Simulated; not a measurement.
**MgSc: single-point calculation**

MgSc (slab, 10 atoms in the cell), computed with DFT PBE, scalar-relativistic, plane waves, PAW, no spin polarisation.

The structure derives from a Materials Project entry. It belongs to a series of runs on one base structure; here: clean surface. Figures and captions count atoms from 1; the log counts them from 0 in places.

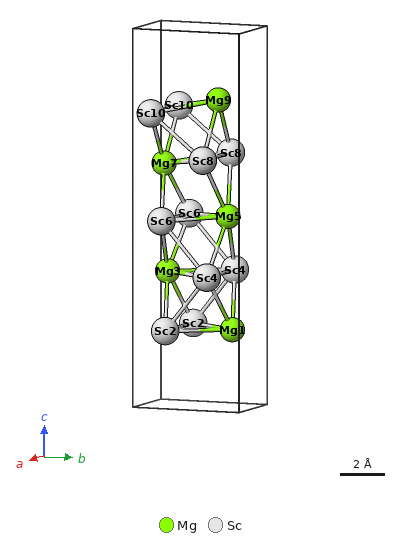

Figure 1. The structure as given in the input (ball-and-stick view of the cell of the calculation, with the vacuum cut short, seen slightly off an axis; atoms are numbered from 1 in the order of the input). An atom can appear more than once, as a periodic image.

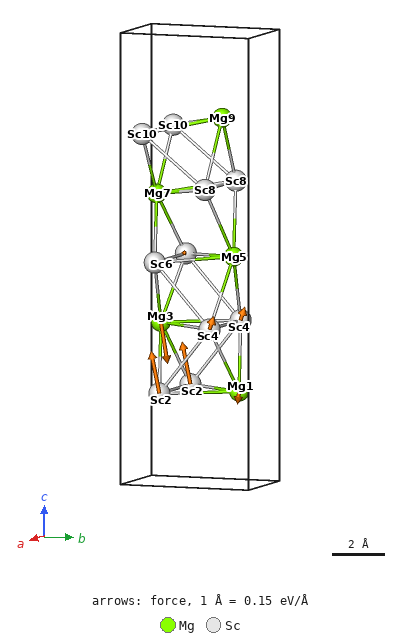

Figure 2. Forces on the atoms as orange arrows (ball-and-stick view of the cell of the calculation, with the vacuum cut short, seen slightly off an axis; atoms are numbered from 1 in the order of the input); the smallest are left out. The largest act on Sc2 (0.26 eV/Å); Mg3 (0.25 eV/Å); Sc4 (0.09 eV/Å); Mg1 (0.08 eV/Å). The geometry is not a stationary point of this energy.

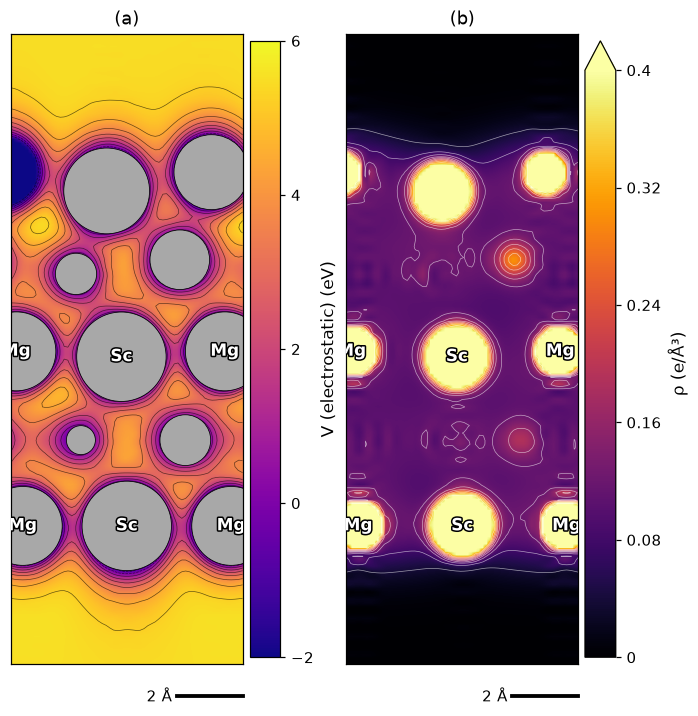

Figure 3. (a) electrostatic potential (local pseudopotential plus Hartree) felt by an electron; (b) valence electron density on the (11̄0) plane of the calculation cell, a cut from vacuum to vacuum. Grey discs, where drawn, cover atomic cores. The section cuts through Mg and Sc sites. Mg–Sc (3.14 Å): the density is about 0.11 e/Å³ at the midpoint. Mg–Sc (3.19 Å): ρ is about 0.11 e/Å³ halfway. The density dies away to nearly zero in the vacuum. Core electrons are frozen (PAW), so the fields are smoothed inside the atomic spheres.

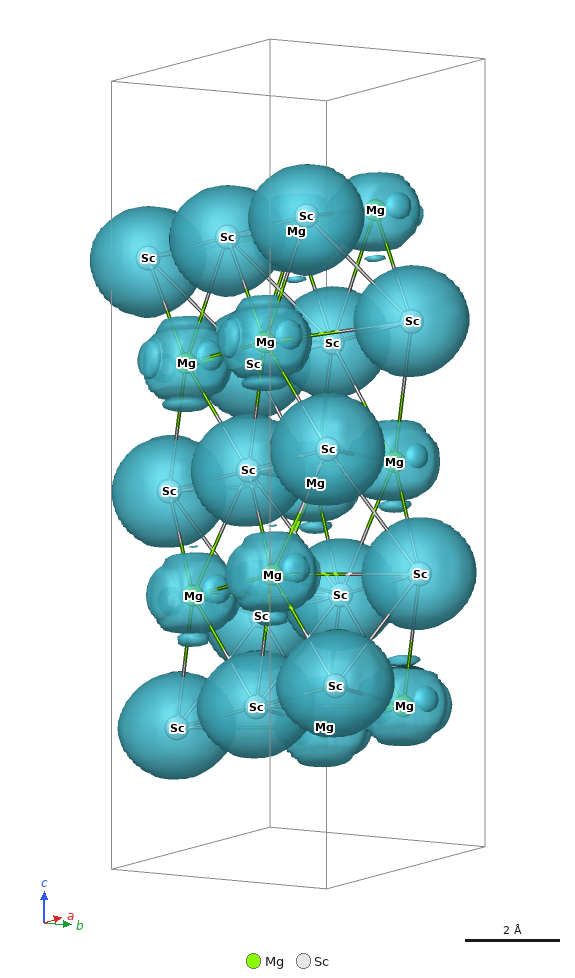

Figure 4. Isosurface of the valence pseudo-density at 0.15 e/Å³ (cyan), seen at an oblique angle. Sticks mark near contacts. At this value the density breaks into separate islands; it holds about 80 % of the electrons treated as valence (semicore included). It is pinched off along the Mg–Sc (3.03 Å), Mg–Mg (3.17 Å), Sc–Sc (3.34 Å) and Mg–Sc (3.07 Å) contacts. On the grid the lowest density along these lines, outside the cores, is 0.12 e/Å³ (Mg–Sc, 3.03 Å), 0.12 e/Å³ (Mg–Mg, 3.17 Å), 0.1 e/Å³ (Sc–Sc, 3.34 Å) and 0.11 e/Å³ (Mg–Sc, 3.07 Å).

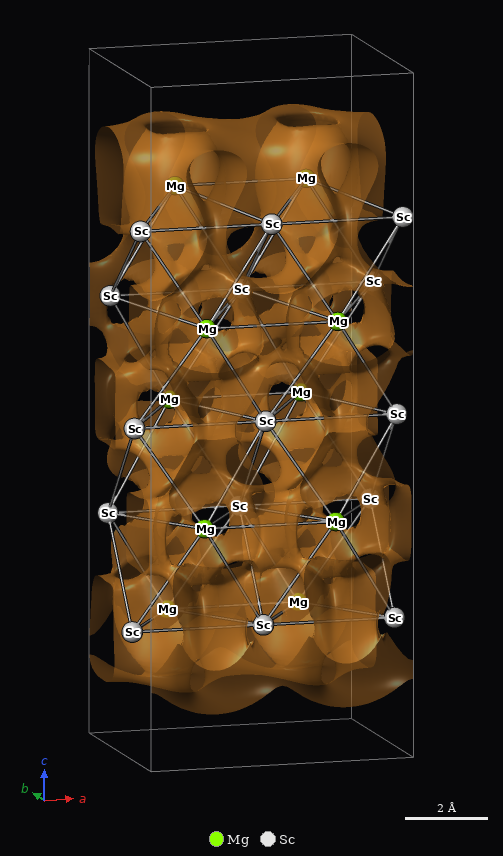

Figure 5. Isosurface of the electron localisation function at 0.5 (orange), seen slightly off an axis. Only the valence region is drawn (cores and ρ < 0.01 e/Å³ removed). Sticks mark near contacts. Profiles from the grid: Mg–Sc (3.03 Å): the ELF is about 0.30 at the midpoint; no localised pair between them. Mg–Mg (3.17 Å): the ELF peaks at about 0.70 between the atoms.

The input and output of the run follow.

**Input file**
```yaml
crystal:
  lattice:
    - [3.362799, 0.0, 0.0]
    - [0.0, 5.348914, 0.0]
    - [0.0, 0.0, 27.397359979]
  atoms:
    - { symbol: Mg, position: [0.5, 0.805412, 0.3102488709] }
    - { symbol: Sc, position: [0.0, 0.304047, 0.3102488709] }
    - { symbol: Mg, position: [0.5, 0.194588, 0.4051244303] }
    - { symbol: Sc, position: [0.0, 0.695953, 0.4051244303] }
    - { symbol: Mg, position: [0.5, 0.7628772373, 0.5033421613] }
    - { symbol: Sc, position: [0.0, 0.2680784168, 0.4973919882] }
    - { symbol: Mg, position: [0.5, 0.1618359926, 0.5890158404] }
    - { symbol: Sc, position: [0.0, 0.6588335781, 0.6046662289] }
    - { symbol: Mg, position: [0.5, 0.6732919554, 0.7015498679] }
    - { symbol: Sc, position: [0.0, 0.1694186937, 0.6808282092] }
basis:
  ecutwfc: 420.0
  fft_grid_basis: typed
kpoints:
  mp_grid: { grid: [17, 11, 1] }
hamiltonian:
  xc: pbe
  pseudopotentials: { kind: paw }
scf:
  occupations: { method: gaussian, width: 0.1 }
output:
  forces: true
  eigenvalues: true
  band_densities:
    - { e_range: [-2.0, -1.0] }
    - { e_range: [-1.0, -0.5] }
    - { e_range: [-0.5, -0.25] }
    - { e_range: [-0.25, 0.0] }
    - { e_range: [0.0, 0.25] }
    - { e_range: [0.25, 0.5] }
    - { e_range: [0.5, 1.0] }
    - { e_range: [1.0, 1.5] }
  band_residual_tolerance: 1.0e-05
  write_potential: true
  elf: true
  write_density: true
  volumetric_format: npy
efield:
  axis: 3
  dipole_correction: true
  ramp_width: 0.04
checkpoint:
  read: start.run
  write: ck
  compress: false
  write_wavefunctions: false
  write_every: 100000
```

Run as:
```bash
dft run input.yaml --threads 1 --pin off --max-ram 2211MiB --backend cpu --events-out ev --progress --plain --runs-dir out
```

**What the program printed**
```
Engine: dft, aarch64-unknown-linux-gnu
Pseudopotentials: kind: paw
Pseudopotential: Mg, paw, valence charge 10, recommended cutoff 420 eV (normal), Mg.paw
Pseudopotential: Sc, paw, valence charge 11, recommended cutoff 420 eV (normal), Sc.paw
Functional definition: PBE
  parameter kappa = 0.804
  parameter beta = 0.06672455060314922
  exchange = pbe_x(kappa = kappa, mu = beta*pi^2/3)
  correlation = pbe_c(beta = beta)
Crystal: 10 atoms, lattice volume = 492.805 Å³
Basis set: ecut = 420 eV, 9677 PW (Γ), exchange–correlation on 48×72×384 points (8 copies of the dense FFT grid, shifted against one another)
Bands: 63, of which v1, the nominal top of the filled ones, is band 53 counted from 1 (52 counted from 0)
Symmetry: 2 space group operations
Space group: Pm (ITA 6), of the structure as read, at distance tolerance 7.9e-5 Å
k-points: 54 of 187 (time reversal used)
Non-local potential: Mg, projectors of the file, l = 0: 3, l = 1: 2, l = 2: 1
Non-local potential: Sc, projectors of the file, l = 0: 3, l = 1: 2, l = 2: 3, l = 3: 1
PAW form: soft (Blöchl's): semilocal exchange-correlation on the pseudo side does not see the compensation charge
PAW one-centre angular grid: Mg, 110 points (default); XC on 64 Gauss nodes
PAW one-centre angular grid: Sc, 590 points (default); XC on 64 Gauss nodes
Initial density: read from a saved state, or passed on in memory by an earlier SCF of this step, an earlier step, the calling program or the single point that the run made first
Stability of the state it starts from, as read at its close in the unpolarized treatment: not read negative (Ritz values of 1 − χ₀K, real part plus size of imaginary part, from 1.0 to 1.2, by its mixing steps under the symmetry group of the SCF that read it)
Initial wavefunctions: pseudopotential atomic-orbital guess
Functional: x = pbe(κ = 0.804, μ = 0.2195149727645171), c = pbe(β = 0.06672455060314922)
iter 1 solved again at ethr=2.11e-6 eV; its pass at ethr=3.10e-3 eV (dr2=2.21e-3 eV) is discarded
SCF iter   1: F=—  HF=-20296.027899 eV  |F-HF|=—  |Δ(HF+E_count)|=         —  Δρ=3.12e-4  dr2=3.77e-3  ethr=2.11e-6  p=-0.001 e·Å  D=-4.99e-4 V/Å  ΔV_dip=0.01 eV  dr2_dipole=8.39e-5  V_vac-E_F(+/−)=3.74/3.73 eV  ⟨swp⟩=5.2  Hψ=23776  notcnv=0
efield: sawtooth ramp at fractional position 0.9800 (handed on by an earlier solve), width 0.0400; the density the first Hamiltonian is built on has a dipole p = -0.001 e·Å; the dipole correction subtracts the counter field D = -4.99e-4 V/Å, which shifts the + side's vacuum level by +0.01 eV against the − side's; the planar-averaged density in the ramp window peaks in size at 9.4e-7 e/Å³
eigensolver tolerance schedule calibrated: the retry pair's looser diagonalisation under-reported the residual by θ = 0.41 (0.13/decade); ethr = c·dr2/N_el runs at the constant in force after the calibration composes with the one it found (an armed cap, an earlier calibration), c = 5.9e-2
preconditioner: auto → LDOS  [metal: Δε(μ)=0.007 eV  Ē_g=2.536 eV  σ=0.100 eV  W_gap=0.04  n_scr=66 (ndim 8)  ℏωp=8.4 eV  f_vac=0.464  D(μ)=14.03/eV (n_scr^D=94)  β→1.0]
SCF iter   2: F=—  HF=-20296.027687 eV  |F-HF|=—  |Δ(HF+E_count)|=   2.13e-4  Δρ=1.18e-4  dr2=2.95e-4  ethr=2.11e-6  p=-0.001 e·Å  D=-2.32e-4 V/Å  ΔV_dip=0.01 eV  dr2_dipole=1.75e-4  V_vac-E_F(+/−)=3.72/3.72 eV  ⟨swp⟩=1.9  Hψ=3673  notcnv=0
SCF iter   3: F=—  HF=-20296.027712 eV  |F-HF|=—  |Δ(HF+E_count)|=   2.58e-5  Δρ=4.19e-5  dr2=2.47e-5  ethr=1.65e-7  p=-0.000 e·Å  D=-1.39e-4 V/Å  ΔV_dip=0.00 eV  dr2_dipole=6.08e-6  V_vac-E_F(+/−)=3.72/3.72 eV  ⟨swp⟩=2.0  Hψ=3844  notcnv=0
SCF iter   4: F=—  HF=-20296.027849 eV  |F-HF|=—  |Δ(HF+E_count)|=   1.36e-4  Δρ=2.34e-5  dr2=3.86e-6  ethr=1.38e-8  p=-0.000 e·Å  D=-7.47e-5 V/Å  ΔV_dip=0.00 eV  dr2_dipole=1.33e-6  V_vac-E_F(+/−)=3.72/3.71 eV  ⟨swp⟩=2.0  Hψ=4935  notcnv=0
SCF iter   5: F=—  HF=-20296.027849 eV  |F-HF|=—  |Δ(HF+E_count)|=   5.87e-7  Δρ=8.08e-6  dr2=3.42e-7  ethr=2.16e-9  p=-0.000 e·Å  D=-5.36e-5 V/Å  ΔV_dip=0.00 eV  dr2_dipole=2.52e-8  V_vac-E_F(+/−)=3.72/3.71 eV  ⟨swp⟩=2.0  Hψ=4972  notcnv=0
SCF iter   6: F=-20296.027850 eV  HF=-20296.027849 eV  |F-HF|=1.11e-7  |Δ(HF+E_count)|=   3.11e-7  Δρ=3.18e-6  dr2=3.84e-8  ethr=5.58e-11  p=-0.000 e·Å  D=-4.73e-5 V/Å  ΔV_dip=0.00 eV  dr2_dipole=4.84e-9  V_vac-E_F(+/−)=3.72/3.71 eV  ⟨swp⟩=26.6  Hψ=28808  notcnv=0
SCF 1 converged in 6 iterations: F = -20296.027850 eV  dr2 = 3.84e-8
  greatest PAW one-centre occupation: 1.000 electrons in one spin orbital (limit 2), on the Mg atom at site 6 (counted from 0), in its partial waves of l = 0
NSCF: frozen V_eff on 54 k-points
efield: sawtooth ramp at fractional position 0.9800 (kept from the solve that this one continues, or follows in the run), width 0.0400; the density the first Hamiltonian is built on has a dipole p = -0.000 e·Å; the dipole correction subtracts the counter field D = -4.73e-5 V/Å, which shifts the + side's vacuum level by +0.00 eV against the − side's; the planar-averaged density in the ramp window peaks in size at 9.4e-7 e/Å³
WARN: The output density's exchange-correlation potential varies sharply where the density is thin. Do not read a vacuum level from v_tot or v_xc, or from such a field of the output density. On a cell that repeats whose density bears no net charge and no dipole along the vacuum's axis use v_es (v_loc + v_h of the components); under efield.dipole_correction with no amplitude use v_es + v_field, which holds any external_charges[].barrier, or the levels of the report's work_function block, which leave it out; under a non-zero efield.amplitude the vacuum is tilted and has no level; on a cell that repeats and bears such a dipole with no correction it is tilted too, and efield.dipole_correction with no amplitude gives each side of its ramp a level where efield: is served; in a cell that repeats whose density bears a net charge (total_charge, or a fill off its count) it is curved and has none; of a slab under crystal.periodic whose density bears no net charge use v_es, which has a level on each side, short of where the two are joined; of another it falls or rises all the way out and has none; of a slab beside external_charges read slab_vacuum_level instead, which it has where they leave it neutral. The grid or the basis barely resolves most such structure, and the values can differ between equally converged runs; as a rule a tighter scf.convergence.dr2_threshold does not remove it. Where the density itself ripples (under the LDA too) a higher basis.ecutwfc lessens it. The files hold the spikes' plane waves up to the density's cutoff. Files: v_tot_of_output_density and the like, and their columns of v_z.tsv (output.write_potential); v_xc_of_output_density and the like, and their columns of v_comp_z.tsv (output.write_potential_components). Measured: with its Gaussian average of σ = 0.25 Å subtracted twice, the exchange-correlation potential is over 0.1 eV at 184 of the grid points where the equally averaged density (valence and model cores) is under 1e-3 e/Å³, and 0.446 eV at the most among them, at an averaged density of 2.1e-8 e/Å³. The input density's (outcome.potential() and, of a run that writes arrays, v_tot and v_xc) is over 0.1 eV, so measured, at 128 points of its own thin density, 0.144 eV at the most. See output.write_potential in the manual, Limitations
SCF converged after 6 iterations
Free energy (F): -20296.027850 eV
Harris-Foulkes:  -20296.027849 eV  (|F-HF|=1.11e-7)
Internal energy: -20295.957384 eV  (E = F + TS)
E sigma→0 (E₀):  -20295.992617 eV
Entropy (-TS):   -0.070466 eV (-7.047 meV/atom)
Fermi energy:    1.769440 eV
Dipole field:    D = 0.000012 V/Å  (p = 0.000034 e·Å, saw-weighted, corrected)
Work function:   Φ+ = 3.7147 eV   Φ− = 3.7151 eV
Levels:          The Fermi level and band energies are counted from a zero that moves with the ramp; work functions are not
--- Per-component energies (eV) ---
  E_band       = -3230.431740
  E_kinetic    = 1670.479438
  E_local      = -83488.717506  (includes V_loc(G=0)·N_el)
  E_nonlocal   = 895.546309
  E_hartree    = 39616.811456
  E_xc         = -659.312634
  E_vxc        = -823.021891  (∫ρ·V_xc dr)
  E_paw        = -6238.498253  (= ΣΔE_a)
  E_vpaw       = -718.344653  (= ΣTr[D̂ρ^β])
  E_aug_tail   = 0.000030  (compensation charges beyond the density's cutoff)
  E_efield     = 0.000000  (sawtooth field / dipole correction)
  E_vefield    = -0.000025  (∫n·V_field dr)
  E_ewald      = 27907.733775
  E_smearing   = -0.070466  (= −TS)
  E_closure    = 0.000000  (closes the sum)
  Σ components = -20296.027850   (vs F -20296.027850, Δ=0.00e0)
--- Forces (eV/Å), atoms counted from 1 ---
  atom   1  Mg    -0.00000000    -0.01046237    -0.07691243
  atom   2  Sc     0.00000000    -0.05298071     0.25048782
  atom   3  Mg    -0.00000000     0.04261862    -0.24739191
  atom   4  Sc     0.00000000     0.02733694     0.08164705
  atom   5  Mg     0.00000000     0.01556331     0.00839290
  atom   6  Sc     0.00000000    -0.02705014     0.00463195
  atom   7  Mg     0.00000000    -0.01339013    -0.00565565
  atom   8  Sc    -0.00000000     0.01645849     0.00029787
  atom   9  Mg    -0.00000000    -0.00540484    -0.00629431
  atom  10  Sc    -0.00000000     0.00732439    -0.00920724
  max |Σ_I F_I| component: 1.36e-5 eV/Å
--- Band table (eV; the first three rows and the last of 54) ---
  k-point 0: bands = ["-73.9423", "-73.7041", "-73.3675", "-73.2961", "-73.2838", "-48.3785", "-48.2902", "-48.1901", "-48.1422", "-47.9979", "-40.7202", "-40.6920", "-40.6750", "-40.4733", "-40.4499", "-40.4483", "-40.1212", "-40.1203", "-40.1169", "-40.0544", "-40.0512", "-40.0457", "-40.0398", "-40.0363", "-40.0272", "-27.1013", "-26.9995", "-26.9721", "-26.9428", "-26.8189", "-26.8176", "-26.7765", "-26.7704", "-26.7563", "-26.7555", "-26.7318", "-26.6696", "-26.6373", "-26.6271", "-26.5165", "-4.0421", "-3.5320", "-2.7068", "-1.7150", "-0.8352", "0.5727", "0.6503", "0.9290", "1.0048", "1.2069", "1.3112", "1.4474", "1.5486", "1.6487", "1.6786", "1.9583", "2.2074", "2.2973", "2.5576", "2.6154", "3.1432", "3.5965", "3.6084"]
  k-point 1: bands = ["-73.9423", "-73.7041", "-73.3675", "-73.2961", "-73.2838", "-48.3785", "-48.2902", "-48.1901", "-48.1422", "-47.9979", "-40.7202", "-40.6920", "-40.6750", "-40.4733", "-40.4499", "-40.4483", "-40.1212", "-40.1203", "-40.1169", "-40.0544", "-40.0512", "-40.0457", "-40.0398", "-40.0363", "-40.0272", "-27.1013", "-26.9996", "-26.9724", "-26.9430", "-26.8182", "-26.8176", "-26.7766", "-26.7707", "-26.7565", "-26.7554", "-26.7319", "-26.6696", "-26.6372", "-26.6271", "-26.5165", "-3.9950", "-3.4855", "-2.6624", "-1.6765", "-0.8480", "0.2240", "0.3269", "0.8400", "1.1782", "1.2385", "1.3613", "1.5123", "1.6022", "1.6783", "1.7331", "1.9527", "2.1737", "2.3136", "2.5619", "2.6096", "3.1684", "3.5818", "3.5965"]
  k-point 2: bands = ["-73.9423", "-73.7041", "-73.3675", "-73.2961", "-73.2838", "-48.3786", "-48.2901", "-48.1902", "-48.1422", "-47.9979", "-40.7202", "-40.6920", "-40.6750", "-40.4733", "-40.4499", "-40.4483", "-40.1212", "-40.1203", "-40.1169", "-40.0543", "-40.0512", "-40.0457", "-40.0398", "-40.0362", "-40.0272", "-27.1014", "-26.9999", "-26.9734", "-26.9435", "-26.8176", "-26.8164", "-26.7768", "-26.7714", "-26.7568", "-26.7551", "-26.7323", "-26.6696", "-26.6370", "-26.6272", "-26.5165", "-3.8549", "-3.3472", "-2.5305", "-1.5675", "-0.9852", "-0.2190", "-0.0929", "0.4070", "0.9626", "1.3278", "1.5359", "1.6539", "1.7263", "1.7676", "1.8522", "1.9602", "2.1237", "2.3412", "2.5726", "2.6069", "3.1901", "3.5435", "3.5759"]
  k-point 53: bands = ["-73.9419", "-73.7037", "-73.3671", "-73.2956", "-73.2834", "-48.3655", "-48.2767", "-48.1772", "-48.1289", "-47.9845", "-40.7194", "-40.6912", "-40.6841", "-40.4725", "-40.4591", "-40.4474", "-40.1306", "-40.1195", "-40.1161", "-40.0535", "-40.0504", "-40.0494", "-40.0449", "-40.0368", "-40.0354", "-27.0859", "-26.9841", "-26.9682", "-26.9598", "-26.9278", "-26.9053", "-26.8843", "-26.8217", "-26.7949", "-26.7605", "-26.7579", "-26.7414", "-26.6707", "-26.6200", "-26.6110", "-0.5889", "-0.4241", "-0.1804", "-0.1237", "-0.0308", "0.3459", "0.7172", "0.7451", "1.0965", "1.2574", "1.3741", "1.5216", "1.7605", "1.8282", "1.9361", "2.0704", "2.1404", "2.2486", "2.3468", "2.4838", "2.7956", "2.8433", "2.9801"]
--- Band densities, each state counted as filled ---
  window                                       electrons  max residual (eV)  cut levels
  e_range: [-2, -1]                             5.005348             3.5e-9           0
  e_range: [-1, -0.5]                           4.459893             3.5e-9           0
  e_range: [-0.5, -0.25]                        2.887701             3.5e-9           0
  e_range: [-0.25, 0]                           3.048128             6.1e-9           0
  e_range: [0, 0.25]                            4.074866             4.9e-6           0
  e_range: [0.25, 0.5]                          3.390374             3.4e-6           0
  e_range: [0.5, 1]                             7.112299             3.1e-6           0
  e_range: [1, 1.5]                             6.770053             2.3e-6           0
```

**Results in brief**

- outcome: converged
- electrons treated: 105
- free energy: −20296.0278 eV
- work function, top face: 3.71 eV
- work function, bottom face: 3.72 eV
- Fermi energy: 1.769 eV
- gap on the k-point mesh: none (metallic)
- work function (upper face): 3.71 eV
- largest force (length of the vector): 0.256 eV/Å
- hardware: 1 thread of Arm Neoverse N1, 98 GiB of memory available, shared host
- wall time: 14 min
- peak memory: 1.7 GiB

**Notes**

Warnings of the run: the exchange-correlation potential is rough where the density is thin.
